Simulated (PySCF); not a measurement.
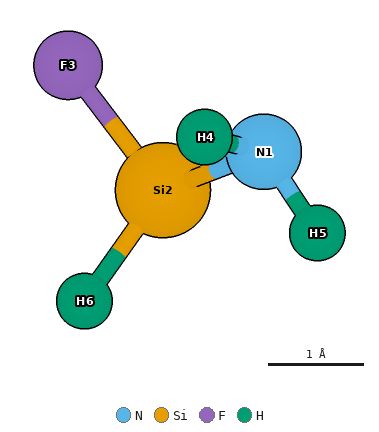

**Figure 1.** The input geometry (ball-and-stick view, seen at a tilt; atoms are numbered from 1 in the order of the input).

## SiNH₃F (charge −1): stability calculation

SiNH₃F, charge −1, computed with HSE06/6-311+G*, RKS, dispersion D3(BJ) (PySCF 2.14.0).

The geometry comes from this level: embedded from SMILES, force field.

Input (input.py):
```python
from pyscf import gto, dft
from rdkit import Chem
from rdkit.Chem import AllChem

rd = Chem.AddHs(Chem.MolFromSmiles('N[SiH-]F'))
AllChem.EmbedMolecule(rd, randomSeed=19)
AllChem.UFFOptimizeMolecule(rd)
xyz = rd.GetConformer().GetPositions()
geom = [(a.GetSymbol(), tuple(x)) for a, x in zip(rd.GetAtoms(), xyz)]
for s, x in geom:
    print('%-2s %12.6f %12.6f %12.6f' % (s, *x))

mol = gto.M(
    atom=geom,
    cart=True,
    spin=0,
    charge=-1,
    max_memory=1860,
    verbose=4,
    basis='6-311+g*',
)

calc0 = dft.RKS(mol)
calc0.xc = 'hse06'
calc0.grids.level = 7
calc0.disp = 'd3bj'
calc0.level_shift = 0.2
calc0.kernel()

e_tot = calc0.e_tot
print(f'total energy: {e_tot:.8f} hartree')
mo_i, mo_e, stable_i, stable_e = calc0.stability(internal=True, external=True, return_status=True)
print('stable: internal', stable_i, 'external', stable_e)
```

Run as:
```bash
OMP_NUM_THREADS=1 python input.py
```

The program's output:
```
[18:34:16] UFFTYPER: Unrecognized charge state for atom: 1
[18:34:16] UFFTYPER: Unrecognized charge state for atom: 1
N     -0.920982    -0.394977    -0.258618
Si     0.749209     0.220071    -0.438060
F      1.843187    -0.993062    -0.019810
H     -1.054287    -0.613005     0.754076
H     -1.559755     0.400528    -0.482013
H      0.942627     1.380445     0.444425

PySCF version 2.14.0

[INPUT] num. atoms = 6
[INPUT] num. electrons = 34
[INPUT] charge = -1
[INPUT] spin (= nelec alpha-beta = 2S) = 0
[INPUT] symmetry False subgroup None
[INPUT] Mole.unit = angstrom
[INPUT] Cartesian GTO integrals (6d 10f)
[INPUT] Symbol           X                Y                Z      unit          X                Y                Z       unit  Magmom
[INPUT]  1 N     -0.920981848133  -0.394977018433  -0.258618240533 AA   -1.740403458666  -0.746398390336  -0.488717645424 Bohr   0.0
[INPUT]  2 Si     0.749209150986   0.220071113804  -0.438059988709 AA    1.415800105382   0.415874133017  -0.827813404789 Bohr   0.0
[INPUT]  3 F      1.843187367548  -0.993061635414  -0.019810092414 AA    3.483119320923  -1.876614515746  -0.037435649165 Bohr   0.0
[INPUT]  4 H     -1.054286745973  -0.613005186852   0.754076235564 AA   -1.992313206647  -1.158411916089   1.424997562260 Bohr   0.0
[INPUT]  5 H     -1.559755057808   0.400527500699  -0.482012879978 AA   -2.947509880661   0.756887281677  -0.910872331671 Bohr   0.0
[INPUT]  6 H      0.942627133379   1.380445226198   0.444424966069 AA    1.781307119670   2.608663407477   0.839841468789 Bohr   0.0

nuclear repulsion = 105.587263440301
number of shells = 43
number of NR pGTOs = 137
number of NR cGTOs = 86
basis = 6-311+g*
ecp = {}

******** <class 'pyscf.dft.rks.RKS'> ********
method = RKS
initial guess = minao
damping factor = 0
level_shift factor = 0.2
DIIS = <class 'pyscf.scf.diis.CDIIS'>
diis_start_cycle = 1
diis_space = 8
diis_damp = 0
SCF conv_tol = 1e-09
SCF conv_tol_grad = None
SCF max_cycles = 50
direct_scf = True
direct_scf_tol = 1e-13
XC library pyscf.dft.libxc version 7.0.0
    S. Lehtola, C. Steigemann, M. J.T. Oliveira, and M. A.L. Marques.,  SoftwareX 7, 1–5 (2018)
XC functionals = hse06
radial grids:
    Treutler-Ahlrichs [JCP 102, 346 (1995); DOI:10.1063/1.469408] (M4) radial grids

becke partition: Becke, JCP 88, 2547 (1988); DOI:10.1063/1.454033
pruning grids: <function nwchem_prune>
grids dens level: 7
symmetrized grids: False
atomic radii adjust function: <function treutler_atomic_radii_adjust>
small_rho_cutoff = 0
Set gradient conv threshold to 3.16228e-05
Initial guess from minao.
tot grids = 411352
Calc dispersion correction with DFTD3.
Parameters: xc=hse06, version=d3bj, atm=False
init E= -445.6928313843
  HOMO = -0.0515567625129876  LUMO = 0.126547865904978  gap/eV = 4.84647
cycle= 1 E= -445.615079789468  delta_E= 0.0778  |g|= 0.726  |ddm|= 2.16
  HOMO = 0.133070221806648  LUMO = 0.337973439086218  gap/eV = 5.57570
cycle= 2 E= -445.616149101859  delta_E= -0.00107  |g|= 0.893  |ddm|= 1.75
  HOMO = 0.0878186761084976  LUMO = 0.33244401351275  gap/eV = 6.65659
cycle= 3 E= -445.727340455569  delta_E= -0.111  |g|= 0.186  |ddm|= 0.527
  HOMO = 0.0622986869509674  LUMO = 0.328107885740322  gap/eV = 7.23304
cycle= 4 E= -445.735333382843  delta_E= -0.00799  |g|= 0.0473  |ddm|= 0.294
  HOMO = 0.0571618093711663  LUMO = 0.326928556904569  gap/eV = 7.34073
cycle= 5 E= -445.735915702131  delta_E= -0.000582  |g|= 0.0147  |ddm|= 0.131
  HOMO = 0.0573140277522697  LUMO = 0.32567918634285  gap/eV = 7.30259
cycle= 6 E= -445.736016488908  delta_E= -0.000101  |g|= 0.00512  |ddm|= 0.0817
  HOMO = 0.0563741032456448  LUMO = 0.325198369166291  gap/eV = 7.31508
cycle= 7 E= -445.736046153377  delta_E= -2.97e-05  |g|= 0.0023  |ddm|= 0.0558
  HOMO = 0.0560836806418195  LUMO = 0.325023816916953  gap/eV = 7.31823
cycle= 8 E= -445.736058021043  delta_E= -1.19e-05  |g|= 0.0014  |ddm|= 0.0397
  HOMO = 0.0557950760588  LUMO = 0.324900845401182  gap/eV = 7.32274
cycle= 9 E= -445.736063009795  delta_E= -4.99e-06  |g|= 0.000911  |ddm|= 0.0269
  HOMO = 0.0556631431195882  LUMO = 0.324830239633625  gap/eV = 7.32441
cycle= 10 E= -445.736065206472  delta_E= -2.2e-06  |g|= 0.000647  |ddm|= 0.0182
  HOMO = 0.0556363615040141  LUMO = 0.324816927967538  gap/eV = 7.32478
cycle= 11 E= -445.736066221364  delta_E= -1.01e-06  |g|= 0.000465  |ddm|= 0.0122
  HOMO = 0.0556028278832912  LUMO = 0.324810953754005  gap/eV = 7.32553
cycle= 12 E= -445.736066692208  delta_E= -4.71e-07  |g|= 0.000329  |ddm|= 0.00784
  HOMO = 0.0555867626574411  LUMO = 0.324802451515895  gap/eV = 7.32573
cycle= 13 E= -445.736066914684  delta_E= -2.22e-07  |g|= 0.000244  |ddm|= 0.00524
  HOMO = 0.0555858070944453  LUMO = 0.324803848802181  gap/eV = 7.32580
cycle= 14 E= -445.736067025895  delta_E= -1.11e-07  |g|= 0.000175  |ddm|= 0.00356
  HOMO = 0.0555826598176594  LUMO = 0.324804121321983  gap/eV = 7.32589
cycle= 15 E= -445.736067080016  delta_E= -5.41e-08  |g|= 0.00013  |ddm|= 0.00238
  HOMO = 0.0555828376400314  LUMO = 0.324804948416869  gap/eV = 7.32591
cycle= 16 E= -445.736067106381  delta_E= -2.64e-08  |g|= 9.11e-05  |ddm|= 0.00168
  HOMO = 0.0555832376212066  LUMO = 0.324805356915616  gap/eV = 7.32591
cycle= 17 E= -445.73606712327  delta_E= -1.69e-08  |g|= 6.49e-05  |ddm|= 0.00118
  HOMO = 0.0555824037020471  LUMO = 0.324805657913805  gap/eV = 7.32594
cycle= 18 E= -445.736067125366  delta_E= -2.1e-09  |g|= 4.61e-05  |ddm|= 0.000837
  HOMO = 0.0555819162658509  LUMO = 0.324805679625234  gap/eV = 7.32595
cycle= 19 E= -445.736067128803  delta_E= -3.44e-09  |g|= 3.4e-05  |ddm|= 0.000603
  HOMO = 0.0555819845368575  LUMO = 0.32480596249123  gap/eV = 7.32596
cycle= 20 E= -445.736067132743  delta_E= -3.94e-09  |g|= 2.47e-05  |ddm|= 0.000437
  HOMO = 0.0555819304393026  LUMO = 0.324805973143016  gap/eV = 7.32596
cycle= 21 E= -445.736067134528  delta_E= -1.79e-09  |g|= 1.78e-05  |ddm|= 0.000318
  HOMO = 0.0555817562558758  LUMO = 0.32480602609573  gap/eV = 7.32597
cycle= 22 E= -445.736067135013  delta_E= -4.85e-10  |g|= 1.31e-05  |ddm|= 0.000234
  HOMO = 0.0555852576331262  LUMO = 0.124806630830892  gap/eV = 1.88361
```

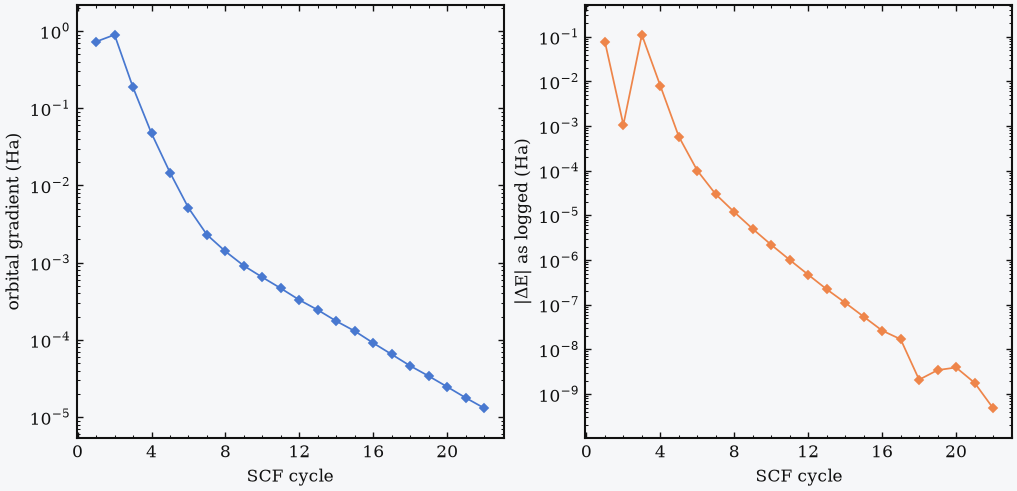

**Figure 2.** Convergence of the self-consistent field: orbital gradient and size of the energy change against the SCF cycle. The residual falls almost steadily, with no more than small rises.

```
Extra cycle  E= -445.736067136767  delta_E= -1.75e-09  |g|= 2.06e-05  |ddm|= 0.000659
converged SCF energy = -445.736067136767
total energy: -445.73606714 hartree
rhf_internal: lowest eigs of H = [0.2375527  0.32055363 0.33545217]
<class 'pyscf.dft.rks.RKS'> wavefunction is stable in the internal stability analysis
rhf_real2complex: lowest eigs of H = [0.05648514 0.07758965 0.08539369]
<class 'pyscf.dft.rks.RKS'> wavefunction is stable in the real -> complex stability analysis
rhf_external: lowest eigs of H = [0.04001997 0.05496823 0.06590348]
<class 'pyscf.dft.rks.RKS'> wavefunction is stable in the RHF/RKS -> UHF/UKS stability analysis
stable: internal True external True
```

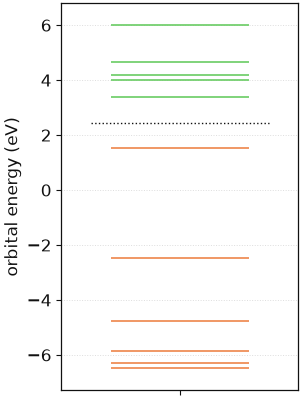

**Figure 3.** Orbital energies near the frontier; the dotted line parts filled from empty levels, and levels within 0.02 eV of each other stand side by side. Highest filled 1.51 eV, lowest empty 3.40 eV, 1.89 eV apart.

Results in brief:

| quantity | value |
| --- | --- |
| outcome | converged |
| total energy | −445.736067 hartree |
| dispersion energy | −0.002046 hartree |
| basis functions | 86 |
| SCF solution under orbital rotations | stable |
| HOMO | 1.51 eV |
| LUMO | 3.40 eV |
| hardware | 1 thread of Intel Xeon (Granite Rapids), 12 GiB of memory available, shared host |
| wall time | 4.4 min |
| peak memory | 0.98 GiB |

Notes:

Settings chosen away from the usual ones: tied set to false; shift set to 0.2; cart set to true; grid set to 7.
